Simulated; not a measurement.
# Where GaAs has its plasmon

GaAs in the cubic space group F4̄3m, with a = 5.654 Å. The response was computed with PBE, from independent transitions between the bands, on a mesh of 8 × 8 × 8 k-points, with Gaussian lines of 0.17 eV full width, widened afterwards by a Gaussian of 0.60 eV.

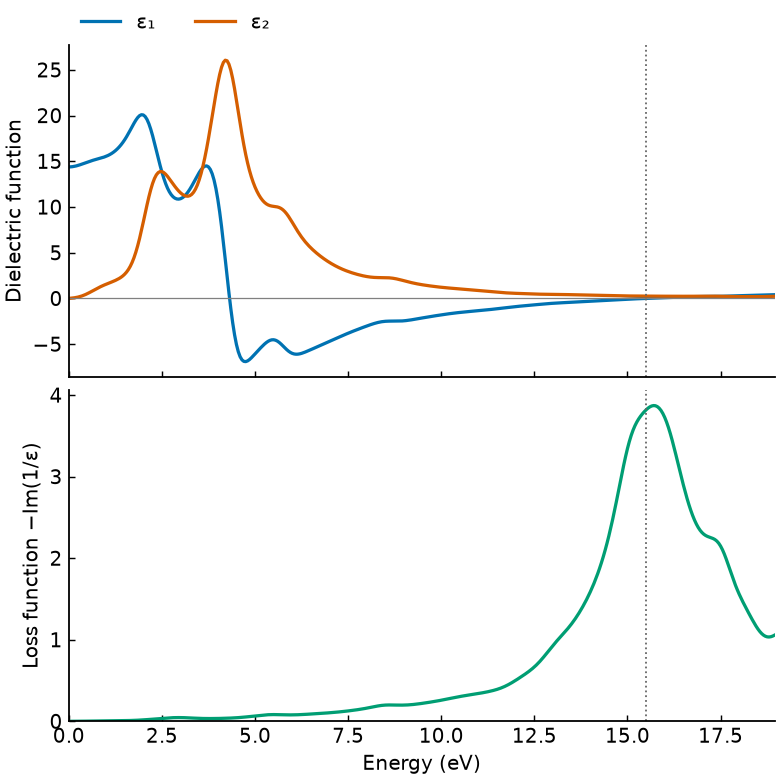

Up to 19 eV, where the spectrum ends, the loss function is highest at 15.7 eV. Close by, at 15.5 eV (dotted), ε₁ rises through zero while ε₂ has fallen to 0.26: the mark of a plasmon.

All this is for vanishing momentum transfer. Local fields are left out.

Run time: 5.6 s on 4 threads of Intel Xeon Platinum 8488C (Sapphire Rapids), shared host (SCF and optical response, PBE, GaAs, 2 atoms, k-mesh 7×7×7, cutoff 420 eV, dense mesh 8×8×8).
